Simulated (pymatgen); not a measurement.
# VBrO: X-ray and neutron lines compared

VBrO in the orthorhombic space group Pmmn, with a = 3.380 Å, b = 3.775 Å and c = 8.425 Å. The two patterns below are simulations from the same structure, for Co Kα₁ radiation (1.7890 Å) and neutrons of 1.622 Å (without magnetic scattering). The axis Q = 4π sin θ/λ doesn’t depend on the wavelength, so lines of the same planes stand at the same place.

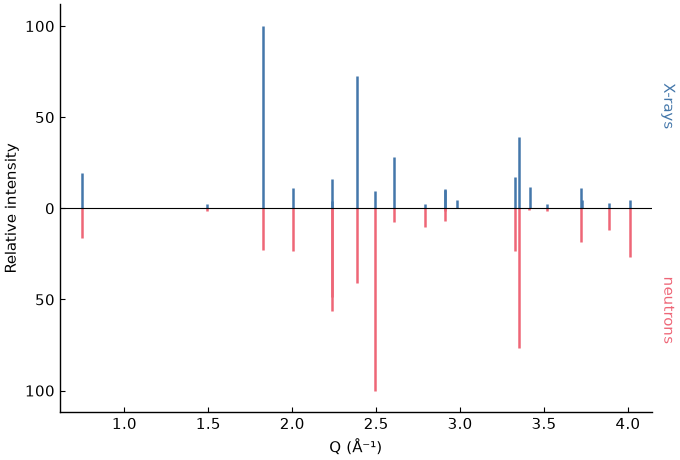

In the range that both cover, (011) (d = 3.445 Å) is the strongest line with X-rays and (110) (d = 2.518 Å) with neutrons. (110) goes from 10 % with X-rays to 100 % with neutrons. (011) goes from 100 % with X-rays to 23 % with neutrons. X-rays scatter from electrons, so Br with 35 of them outweighs O with 8, and the atoms' scattering falls off towards high Q. Neutrons scatter from nuclei, without such a fall-off, and with scattering lengths that have nothing to do with the number of electrons: 6.8 fm for Br, −0.4 fm for V and 5.8 fm for O. The negative sign of V means a phase opposite to that of the other nuclei. The X-ray pattern was computed with a B factor of 0.7 Å², the neutron pattern with B factors of 1.3 to 2.1 Å². Both patterns are scaled to their strongest line in the range shown; lines under about 1 % are missing.

Wall times of the underlying runs (pymatgen, VBrO), all on 1 thread of Intel Xeon 6975P-C (Granite Rapids), shared host:

| run | wall time |
| --- | --- |
| X-ray powder pattern | 2.4 s |
| neutron powder pattern | 2.6 s |
